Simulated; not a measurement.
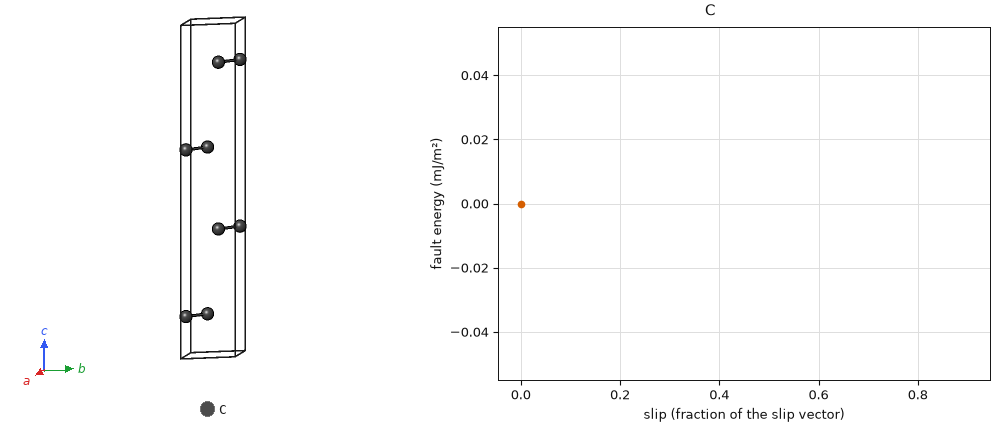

The figure shows the fault energy against slip for C, space group Fmmm (No. 69). The cell is drawn beside the plot.

Structure:
```yaml
crystal:
  lattice:
    - [-1.22812, 2.12646, 0.00000]
    - [-1.22812, -2.12646, 0.00000]
    - [0.00000, 0.00000, 14.23111]
  atoms:
    - { symbol: C, position: [0.91668, 0.08332, 0.12496] }
    - { symbol: C, position: [0.91668, 0.08332, 0.62496] }
    - { symbol: C, position: [0.41668, 0.58332, 0.87504] }
    - { symbol: C, position: [0.41668, 0.58332, 0.37504] }
    - { symbol: C, position: [0.08332, 0.91668, 0.87504] }
    - { symbol: C, position: [0.08332, 0.91668, 0.37504] }
    - { symbol: C, position: [0.58332, 0.41668, 0.12496] }
    - { symbol: C, position: [0.58332, 0.41668, 0.62496] }
```

How it was computed, with an electronic-structure code: rigid slide of a crystal across a plane by tilting cell vector c, one fault a cell, unrelaxed, by plane-wave density functional theory with PAW datasets, free energies less that of the undisturbed cell; scalar-relativistic. Level: r2SCAN, no spin polarisation.

```csv
setting,value
wave cutoff,500 eV
k mesh,22×22×4
occupations,Gaussian
smearing width,0.15 eV
k shift,"(0, 0, 0) (mesh steps)"
start,relaxed
height of the cut,0 (fraction of cell vector c)
slip vector,"(1, 0) (multiples of cell vectors a and b)"
```

The points at slip 0.6, 0.7, 0.8 and 0.9 follow from computed ones by symmetry.

The points at slip 0.1, 0.2, 0.3, 0.4, 0.5, 0.6, 0.7, 0.8 and 0.9 are left out of the plot. What values does the calculation give there?

| slip (fraction of the slip vector) | fault energy (mJ/m²) |
| --- | --- |
| 0.1 | −0.1 |
| 0.2 | −0.2 |
| 0.3 | −0.2 |
| 0.4 | −0.2 |
| 0.5 | −0.2 |
| 0.6 | −0.2 |
| 0.7 | −0.2 |
| 0.8 | −0.2 |
| 0.9 | −0.1 |

Run times: 6 of the runs behind this (r2SCAN single point; inputs of 8 atoms) took 1.9 to 3.9 min of wall time each (median 3.1 min), on 2 threads of Intel Xeon at 2.5 GHz (Skylake/Cascade Lake). Launch command: `dft run input.yaml --threads 2 --pin off --max-ram 5120MiB --backend cpu --events-out ev --progress --plain --runs-dir out`. The hosts were shared, so the times are rough. The program was a development build.
